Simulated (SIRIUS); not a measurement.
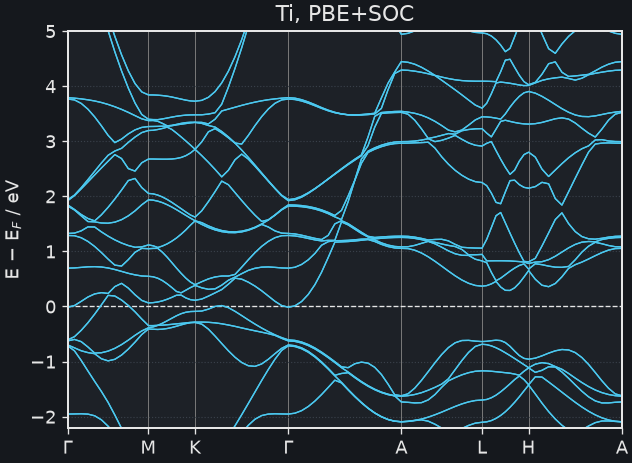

Band structure. Energies are counted from the Fermi level. The path runs straight from each named point to the next.

Q: What lattice type does the k path imply?

A: A hexagonal (primitive) lattice: the path Γ–M–K–Γ–A–L–H–A runs through the special points of its Brillouin zone.

System: Ti, space group P6/mmm, 3 atoms in the cell.

```
Ti
1.0
     4.56737    0.00000    0.00000
    -2.28369    3.95546    0.00000
     0.00000    0.00000    2.82624
Ti
3
Direct
  0.66667 0.33333 0.50000
  0.33333 0.66667 0.50000
  0.00000 0.00000 0.00000
```

SIRIUS 7.12.0; PBE, all-electron FP-LAPW, spin-orbit coupling, no magnetisation, 7×7×9 k mesh.

Q: Metal, semiconductor or insulator?

A: A metal: bands cross the Fermi level along this path.

Few first-variational states were used for spin-orbit coupling, so levels can be off by a tenth of an eV or more. This isn't the form of Ti at room conditions, which is hcp. Bands are joined in order of energy, so crossings between the computed points show as narrow gaps.

Time and hardware: the PBE band structure with spin-orbit coupling behind this (3 atoms in its input) took 3.5 min of wall time on one thread of Intel Xeon at 2.6 GHz (Ice Lake). The host was shared, so the time is rough.
